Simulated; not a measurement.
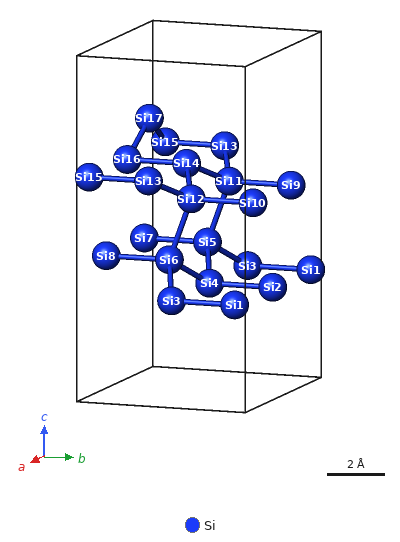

The structure as given in the input (ball-and-stick view of the cell of the calculation, with the vacuum cut short, seen slightly off an axis; atoms are numbered from 1 in the order of the input). An atom can appear more than once, as a periodic image.

## Geometry relaxation of Si (part 1 of 3)

The run: geometry relaxation of Si (slab, 17 atoms in the cell). Method and program: DFT PBE, scalar-relativistic, plane waves, PAW, PAW set soft_1, spin-polarised.

The structure derives from a Materials Project entry. The input holds or restrains some coordinates. Forces given for the steps count only the free coordinates. Figures and captions count atoms from 1; the log counts them from 0 in places.

### The input
```yaml
crystal:
  lattice:
    - [7.7021644573, 0.0, 0.0]
    - [0.0, 6.3646810416, 0.0]
    - [0.0, 0.0, 19.7525435484]
  atoms:
    - { symbol: Si, position: [0.0, 0.9370679285, 0.2025055654] }
    - { symbol: Si, position: [0.5, 0.9370679285, 0.2025055654] }
    - { symbol: Si, position: [0.0, 0.5629320715, 0.2025055654] }
    - { symbol: Si, position: [0.5, 0.5629320715, 0.2025055654] }
    - { symbol: Si, position: [0.25, 0.4370679285, 0.258787516] }
    - { symbol: Si, position: [0.75, 0.4370679285, 0.258787516] }
    - { symbol: Si, position: [0.25, 0.0629320715, 0.258787516] }
    - { symbol: Si, position: [0.75, 0.0629320715, 0.258787516] }
    - { symbol: Si, position: [0.25, 0.9333044712, 0.3720589478] }
    - { symbol: Si, position: [0.75, 0.9333044712, 0.3720589478] }
    - { symbol: Si, position: [0.25, 0.5666955288, 0.3720589478] }
    - { symbol: Si, position: [0.75, 0.5666955288, 0.3720589478] }
    - { symbol: Si, position: [0.0, 0.4259907577, 0.4177964994] }
    - { symbol: Si, position: [0.5, 0.4259907577, 0.4177964994] }
    - { symbol: Si, position: [0.0, 0.0740092423, 0.4177964994] }
    - { symbol: Si, position: [0.5, 0.0740092423, 0.4177964994] }
    - { symbol: Si, position: [0.25, 1.0926574244, 0.4772284867], spin: 2.0 }
basis:
  ecutwfc: 420
kpoints:
  mp_grid: { grid: [4, 4, 1] }
hamiltonian:
  xc: pbe
  pseudopotentials: { kind: paw, paw: { folder: soft_1 } }
scf:
  occupations: { method: gaussian, width: 0.05 }
output:
  forces: true
  eigenvalues: true
  populations: true
  write_density: true
  write_potential: true
  elf: true
  volumetric_format: npy
magnetization:
  spin_polarized: true
relax:
  adjacent_minimum: "off"
  f_tol: 0.025
  max_steps: 16
  constraints:
    - { sites: [0, 1, 2, 3, 4, 5, 6, 7, 8, 9, 10, 11, 12, 13, 14, 15] }
    - { sites: [16], fix: xy }
efield:
  axis: 3
  dipole_correction: true
  ramp_width: 0.04
```

Machine: 4 threads of Intel Xeon @ 2.90GHz (Ice Lake), 32 GiB of memory available, shared host.

Launch command:
```bash
dft run input.yaml --threads 4 --pin off --max-ram 12288MiB --backend cpu --events-out ev --progress --plain --runs-dir out
```

### What the program printed
```
Engine: dft, x86_64-unknown-linux-gnu
Pseudopotentials: kind: paw
Pseudopotential: Si, paw, valence charge 4, recommended cutoff 420 eV (normal), [file]
Functional definition: PBE
  parameter kappa = 0.804
  parameter beta = 0.06672455060314922
  exchange = pbe_x(kappa = kappa, mu = beta*pi^2/3)
  correlation = pbe_c(beta = beta)
Crystal: 17 atoms, lattice volume = 968.306 Å³
Basis set: ecut = 420 eV, 18943 PW (Γ), exchange–correlation on 108×90×270 points (8 copies of the dense FFT grid, shifted against one another)
Bands: 52, of which v1, the nominal top of the filled ones, is band 34 counted from 1 (33 counted from 0)
Symmetry: 2 space group operations
k-points: 9 of 16 (time reversal used)
Non-local potential: Si, projectors of the file, l = 0: 2, l = 1: 2, l = 2: 1
PAW form: soft (Blöchl's): semilocal exchange-correlation on the pseudo side does not see the compensation charge
PAW one-centre angular grid: Si, 110 points (default); XC on 64 Gauss nodes
Initial density: superposition of atomic densities (neutral atoms: chi_scale 0, normalization atom)
Starting moments: Σ|m| = 2 μB on 1 of 17 sites
Initial wavefunctions: pseudopotential atomic-orbital guess
Functional: x = pbe(κ = 0.804, μ = 0.2195149727645171), c = pbe(β = 0.06672455060314922)
SCF iter   1: F=—  HF=-10800.844008 eV  |F-HF|=—  |Δ(HF+E_count)|=         —  Δρ=1.37e-2 (↑1.33e-2 ↓1.37e-2)  dr2=9.88e0  dr2_m=1.66e-1  M=0.909 μB ∫|m|=1.052 μB  β_m=0.30  ethr=3.10e-3  p=-0.000 e·Å  D=-5.00e-9 V/Å  ΔV_dip=0.00 eV  dr2_dipole=2.61e-2  V_vac-E_F(+/−)=6.20/6.20 eV  ⟨swp⟩=9.9  Hψ=6055  notcnv=0  defer=35
efield: sawtooth ramp at fractional position 0.8199 (placed from the atoms, in the widest stretch of the axis that holds none; the zero of the levels goes with the place), width 0.0400; the density the first Hamiltonian is built on has a dipole p = -0.000 e·Å; the dipole correction subtracts the counter field D = -5.00e-9 V/Å, which shifts the + side's vacuum level by +0.00 eV against the − side's; the planar-averaged density in the ramp window peaks in size at 5.0e-8 e/Å³
preconditioner: auto → LDOS  [metal: Δε(μ)=0.010 eV  Ē_g=7.540 eV  σ=0.050 eV  W_gap=0.12  n_scr=84 (ndim 8)  ℏωp=9.8 eV  f_vac=0.531  D(μ)=9.89/eV (n_scr^D=44)]
spin=Collinear: LDOS preconditioning applied to the charge; magnetization (m = ρ↑ − ρ↓) channel mixes plain (no charge-response kernel on spin).
SCF iter   2: F=—  HF=-10799.561908 eV  |F-HF|=—  |Δ(HF+E_count)|=    1.28e0  Δρ=9.28e-3 (↑9.03e-3 ↓9.28e-3)  dr2=4.50e0  dr2_m=1.00e-1  M=0.868 μB ∫|m|=0.993 μB  β_m=0.30  ethr=3.10e-3  p=0.022 e·Å  D=4.05e-3 V/Å  ΔV_dip=-0.08 eV  dr2_dipole=9.21e-3  V_vac-E_F(+/−)=5.76/5.84 eV  ⟨swp⟩=4.0  Hψ=1676  notcnv=0  defer=187  κ⁻¹=1.0e0(r=1)
SCF iter   3: F=—  HF=-10798.645275 eV  |F-HF|=—  |Δ(HF+E_count)|=   9.17e-1  Δρ=3.64e-3 (↑3.64e-3 ↓3.32e-3)  dr2=4.44e-1  dr2_m=5.95e-2  M=0.859 μB ∫|m|=0.952 μB  β_m=0.30  ethr=3.10e-3  p=0.061 e·Å  D=1.14e-2 V/Å  ΔV_dip=-0.23 eV  dr2_dipole=1.57e-3  V_vac-E_F(+/−)=4.92/5.15 eV  ⟨swp⟩=3.2  Hψ=1523  notcnv=0  defer=187  κ⁻¹=8.6e-3(r=2)
SCF iter   4: F=—  HF=-10798.666619 eV  |F-HF|=—  |Δ(HF+E_count)|=   2.13e-2  Δρ=2.21e-3 (↑2.18e-3 ↓2.21e-3)  dr2=7.05e-2  dr2_m=3.80e-2  M=0.704 μB ∫|m|=0.828 μB  β_m=0.30  ethr=6.52e-4  p=0.071 e·Å  D=1.33e-2 V/Å  ΔV_dip=-0.26 eV  dr2_dipole=1.25e-3  V_vac-E_F(+/−)=4.73/4.99 eV  ⟨swp⟩=4.0  Hψ=1848  notcnv=0  defer=212  κ⁻¹=1.5e-3(r=3)
SCF iter   5: F=—  HF=-10798.698511 eV  |F-HF|=—  |Δ(HF+E_count)|=   3.19e-2  Δρ=1.81e-3 (↑1.79e-3 ↓1.81e-3)  dr2=2.08e-2  dr2_m=2.45e-2  M=0.627 μB ∫|m|=0.757 μB  β_m=0.30  ethr=1.04e-4  p=0.079 e·Å  D=1.48e-2 V/Å  ΔV_dip=-0.29 eV  dr2_dipole=1.85e-4  V_vac-E_F(+/−)=4.61/4.91 eV  ⟨swp⟩=2.4  Hψ=1176  notcnv=0  defer=212  κ⁻¹=8.9e-4(r=4)
SCF iter   6: F=—  HF=-10798.727154 eV  |F-HF|=—  |Δ(HF+E_count)|=   2.86e-2  Δρ=1.39e-3 (↑1.30e-3 ↓1.39e-3)  dr2=3.97e-3  dr2_m=1.59e-2  M=0.564 μB ∫|m|=0.696 μB  β_m=0.30  ethr=3.06e-5  p=0.085 e·Å  D=1.59e-2 V/Å  ΔV_dip=-0.31 eV  dr2_dipole=1.18e-5  V_vac-E_F(+/−)=4.56/4.88 eV  ⟨swp⟩=2.3  Hψ=1309  notcnv=0  defer=212  κ⁻¹=3.3e-5(r=5)
SCF iter   7: F=—  HF=-10798.742915 eV  |F-HF|=—  |Δ(HF+E_count)|=   1.58e-2  Δρ=1.13e-3 (↑1.04e-3 ↓1.13e-3)  dr2=9.05e-4  dr2_m=1.04e-2  M=0.524 μB ∫|m|=0.652 μB  β_m=0.30  ethr=5.84e-6  p=0.088 e·Å  D=1.64e-2 V/Å  ΔV_dip=-0.32 eV  dr2_dipole=7.50e-5  V_vac-E_F(+/−)=4.52/4.84 eV  ⟨swp⟩=2.1  Hψ=1492  notcnv=0  defer=212  κ⁻¹=3.0e-5(r=6)
SCF iter   8: F=—  HF=-10798.753677 eV  |F-HF|=—  |Δ(HF+E_count)|=   1.08e-2  Δρ=9.27e-4 (↑8.39e-4 ↓9.27e-4)  dr2=7.37e-4  dr2_m=6.91e-3  M=0.493 μB ∫|m|=0.615 μB  β_m=0.91  ethr=1.33e-6  p=0.088 e·Å  D=1.65e-2 V/Å  ΔV_dip=-0.33 eV  dr2_dipole=7.38e-5  V_vac-E_F(+/−)=4.51/4.84 eV  ⟨swp⟩=2.6  Hψ=1356  notcnv=0  defer=212
Mixer restart at iter 8: flushing history
spin-set hold released at iteration 8 (site moments contracting): the magnetisation degrees of freedom join the quasi-Newton model from the next iteration; the mixer history was flushed
SCF iter   9: F=—  HF=-10798.772400 eV  |F-HF|=—  |Δ(HF+E_count)|=   1.87e-2  Δρ=4.99e-4 (↑3.69e-4 ↓4.99e-4)  dr2=1.46e-3  dr2_m=1.62e-3  M=0.407 μB ∫|m|=0.517 μB  β_m=0.45  ethr=1.08e-6  p=0.088 e·Å  D=1.65e-2 V/Å  ΔV_dip=-0.33 eV  dr2_dipole=1.28e-4  V_vac-E_F(+/−)=4.52/4.84 eV  ⟨swp⟩=3.6  Hψ=1949  notcnv=0  defer=212
density mixer auto → msr1: a metal under ldos (density of states about μ 0.80 of a free-electron gas's, 84 screened modes)
SCF iter  10: F=—  HF=-10798.778350 eV  |F-HF|=—  |Δ(HF+E_count)|=   5.95e-3  Δρ=2.38e-4 (↑1.60e-4 ↓2.38e-4)  dr2=8.21e-4  dr2_m=3.14e-4  M=0.325 μB ∫|m|=0.429 μB  β_m=0.72  ethr=1.08e-6  p=0.088 e·Å  D=1.65e-2 V/Å  ΔV_dip=-0.33 eV  dr2_dipole=6.71e-5  V_vac-E_F(+/−)=4.51/4.84 eV  ⟨swp⟩=3.6  Hψ=1901  notcnv=0  defer=212
SCF iter  11: F=—  HF=-10798.779933 eV  |F-HF|=—  |Δ(HF+E_count)|=   1.58e-3  Δρ=1.14e-4 (↑8.36e-5 ↓1.14e-4)  dr2=2.46e-4  dr2_m=7.58e-5  M=0.280 μB ∫|m|=0.380 μB  β_m=0.76  ethr=1.08e-6  p=0.088 e·Å  D=1.64e-2 V/Å  ΔV_dip=-0.32 eV  dr2_dipole=1.51e-5  V_vac-E_F(+/−)=4.51/4.83 eV  ⟨swp⟩=2.9  Hψ=1546  notcnv=0  defer=212
SCF iter  12: F=—  HF=-10798.780358 eV  |F-HF|=—  |Δ(HF+E_count)|=   4.25e-4  Δρ=5.63e-5 (↑4.54e-5 ↓5.63e-5)  dr2=1.63e-5  dr2_m=2.20e-5  M=0.258 μB ∫|m|=0.358 μB  β_m=0.88  ethr=3.61e-7  p=0.088 e·Å  D=1.64e-2 V/Å  ΔV_dip=-0.32 eV  dr2_dipole=2.49e-7  V_vac-E_F(+/−)=4.51/4.83 eV  ⟨swp⟩=3.1  Hψ=1497  notcnv=0  defer=211
SCF iter  13: F=—  HF=-10798.780537 eV  |F-HF|=—  |Δ(HF+E_count)|=   1.79e-4  Δρ=1.91e-5 (↑1.91e-5 ↓1.82e-5)  dr2=9.06e-6  dr2_m=2.40e-6  M=0.237 μB ∫|m|=0.339 μB  β_m=0.79  ethr=2.30e-8  p=0.088 e·Å  D=1.64e-2 V/Å  ΔV_dip=-0.32 eV  dr2_dipole=6.72e-7  V_vac-E_F(+/−)=4.51/4.83 eV  ⟨swp⟩=33.9  Hψ=14629  notcnv=0
SCF iter  14: F=—  HF=-10798.780549 eV  |F-HF|=—  |Δ(HF+E_count)|=   1.26e-5  Δρ=1.20e-5 (↑1.20e-5 ↓1.08e-5)  dr2=4.47e-6  dr2_m=9.49e-7  M=0.232 μB ∫|m|=0.334 μB  β_m=0.90  ethr=1.33e-8  p=0.088 e·Å  D=1.64e-2 V/Å  ΔV_dip=-0.32 eV  dr2_dipole=6.85e-7  V_vac-E_F(+/−)=4.51/4.83 eV  ⟨swp⟩=17.3  Hψ=9314  notcnv=0
SCF iter  15: F=—  HF=-10798.780554 eV  |F-HF|=—  |Δ(HF+E_count)|=   4.87e-6  Δρ=8.39e-6 (↑7.33e-6 ↓8.39e-6)  dr2=1.88e-6  dr2_m=4.70e-7  M=0.228 μB ∫|m|=0.329 μB  β_m=0.95  ethr=6.57e-9  p=0.088 e·Å  D=1.64e-2 V/Å  ΔV_dip=-0.32 eV  dr2_dipole=3.57e-7  V_vac-E_F(+/−)=4.51/4.83 eV  ⟨swp⟩=15.4  Hψ=8466  notcnv=0
SCF iter  16: F=—  HF=-10798.780558 eV  |F-HF|=—  |Δ(HF+E_count)|=   4.33e-6  Δρ=5.77e-6 (↑5.31e-6 ↓5.77e-6)  dr2=4.79e-7  dr2_m=2.41e-7  M=0.222 μB ∫|m|=0.321 μB  β_m=0.97  ethr=2.77e-9  p=0.088 e·Å  D=1.64e-2 V/Å  ΔV_dip=-0.32 eV  dr2_dipole=7.97e-9  V_vac-E_F(+/−)=4.51/4.83 eV  ⟨swp⟩=16.1  Hψ=8766  notcnv=0
SCF iter  17: F=—  HF=-10798.780560 eV  |F-HF|=—  |Δ(HF+E_count)|=   1.84e-6  Δρ=5.19e-6 (↑4.64e-6 ↓5.19e-6)  dr2=1.21e-7  dr2_m=2.07e-7  M=0.218 μB ∫|m|=0.316 μB  β_m=0.98  ethr=7.05e-10  p=0.088 e·Å  D=1.64e-2 V/Å  ΔV_dip=-0.32 eV  dr2_dipole=3.54e-9  V_vac-E_F(+/−)=4.51/4.83 eV  ⟨swp⟩=15.1  Hψ=8124  notcnv=0
SCF iter  18: F=—  HF=-10798.780562 eV  |F-HF|=—  |Δ(HF+E_count)|=   1.78e-6  Δρ=4.67e-6 (↑4.21e-6 ↓4.67e-6)  dr2=6.01e-8  dr2_m=1.72e-7  M=0.215 μB ∫|m|=0.311 μB  β_m=0.99  ethr=1.78e-10  p=0.088 e·Å  D=1.64e-2 V/Å  ΔV_dip=-0.32 eV  dr2_dipole=1.19e-8  V_vac-E_F(+/−)=4.51/4.83 eV  ⟨swp⟩=14.8  Hψ=8085  notcnv=0
SCF iter  19: F=—  HF=-10798.780566 eV  |F-HF|=—  |Δ(HF+E_count)|=   3.96e-6  Δρ=3.57e-6 (↑3.32e-6 ↓3.57e-6)  dr2=4.18e-8  dr2_m=1.02e-7  M=0.207 μB ∫|m|=0.298 μB  β_m=1.00  ethr=8.84e-11  p=0.088 e·Å  D=1.64e-2 V/Å  ΔV_dip=-0.32 eV  dr2_dipole=2.03e-10  V_vac-E_F(+/−)=4.51/4.83 eV  ⟨swp⟩=16.2  Hψ=8646  notcnv=0
SCF iter  20: F=—  HF=-10798.780570 eV  |F-HF|=—  |Δ(HF+E_count)|=   3.94e-6  Δρ=2.36e-6 (↑2.25e-6 ↓2.36e-6)  dr2=7.10e-8  dr2_m=4.32e-8  M=0.195 μB ∫|m|=0.279 μB  β_m=1.00  ethr=6.15e-11  p=0.088 e·Å  D=1.64e-2 V/Å  ΔV_dip=-0.32 eV  dr2_dipole=1.16e-8  V_vac-E_F(+/−)=4.51/4.83 eV  ⟨swp⟩=17.2  Hψ=9166  notcnv=0
SCF iter  21: F=—  HF=-10798.780571 eV  |F-HF|=—  |Δ(HF+E_count)|=   1.43e-6  Δρ=1.90e-6 (↑1.52e-6 ↓1.90e-6)  dr2=8.90e-8  dr2_m=2.33e-8  M=0.188 μB ∫|m|=0.266 μB  β_m=1.00  ethr=6.15e-11  p=0.088 e·Å  D=1.64e-2 V/Å  ΔV_dip=-0.32 eV  dr2_dipole=2.85e-8  V_vac-E_F(+/−)=4.51/4.83 eV  ⟨swp⟩=16.3  Hψ=8524  notcnv=0
SCF iter  22: F=—  HF=-10798.780572 eV  |F-HF|=—  |Δ(HF+E_count)|=   5.78e-7  Δρ=1.65e-6 (↑1.27e-6 ↓1.65e-6)  dr2=4.14e-8  dr2_m=1.67e-8  M=0.183 μB ∫|m|=0.258 μB  β_m=1.00  ethr=6.15e-11  p=0.088 e·Å  D=1.64e-2 V/Å  ΔV_dip=-0.32 eV  dr2_dipole=3.98e-9  V_vac-E_F(+/−)=4.51/4.83 eV  ⟨swp⟩=15.4  Hψ=8260  notcnv=0
SCF iter  23: F=-10798.780572 eV  HF=-10798.780572 eV  |F-HF|=2.32e-9  |Δ(HF+E_count)|=   3.72e-7  Δρ=1.24e-6 (↑1.03e-6 ↓1.24e-6)  dr2=3.92e-8  dr2_m=9.10e-9  M=0.177 μB ∫|m|=0.249 μB  ethr=6.09e-11  p=0.088 e·Å  D=1.64e-2 V/Å  ΔV_dip=-0.32 eV  dr2_dipole=2.72e-9  V_vac-E_F(+/−)=4.51/4.83 eV  ⟨swp⟩=15.7  Hψ=8341  notcnv=0
SCF 1 converged in 23 iterations: F = -10798.780572 eV  dr2 = 3.92e-8
  greatest PAW one-centre occupation: 0.708 electrons in one spin orbital (limit 2), on the Si atom at site 16 (counted from 0), in its partial waves of l = 0
relax step   1: F+E_penalty+E_count = -10798.78057232 eV  Δ(F+E_penalty+E_count) = +0.000e0 eV  max|allowed force component| = 2.752e0 eV/Å  Δτ_max = 0.0000 Å  (23 SCF iters, dr2 threshold 1.56e-5 eV, accepted)
Initial density: handed on by an earlier stage of this run
Starting moments: Σ|m| = 2 μB on 1 of 17 sites; this step starts from the density that it was given
Initial wavefunctions: those handed on with the density
iter 1 solved again at ethr=1.40e-4 eV; its pass at ethr=3.10e-3 eV (dr2=9.53e-2 eV) is discarded
```
